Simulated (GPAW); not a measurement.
# The Nb L₃ absorption edge of Nb₄C₃ beside the emission into the same level

Nb₄C₃ in the cubic space group Pm3̄m, with a = 4.471 Å. The absorbing Nb atom has six C at 2.24 Å as nearest neighbours. GPAW gave the spectrum, with LDA and dipole transitions into the empty bands. The core level stays filled, so the final states are those of the ground state. Each line is drawn as a Gaussian of 1.66 eV full width that widens to 3.5 eV at 25 eV.

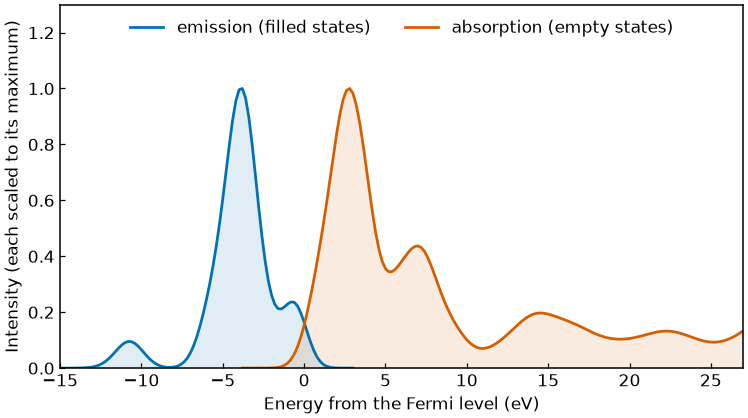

The emission is strongest 3.9 eV below the Fermi level, the absorption 2.8 eV above it. There is no gap on the mesh used, so the filled and empty parts meet. Both parts show the d and s character at the Nb atom: emission that of the filled bands, absorption that of the empty ones. Such bands belong to the neighbours as well. Only the L₃ part is shown: the L₂ edge isn't added. This is one of two inequivalent Nb sites, and a measured spectrum would be the sum over all. The missing core hole would change the absorption, in the first few eV most of all. Whether Nb₄C₃ takes this structure at room conditions isn't tested here.

Unless a measurement is named, the values are calculated.

Run times and hardware (GPAW, LDA, Nb4C3, 7 atoms, cutoff 430 eV), all on 4 MPI ranks of Arm Neoverse V2, shared host:

| run | k-mesh | spectrum's k-mesh | empty bands | wall time |
| --- | --- | --- | --- | --- |
| SCF | 6×6×6 | – | – | 17 s |
| core-level spectrum | 8×8×8 | 6×6×6 | 76 | 47 s |
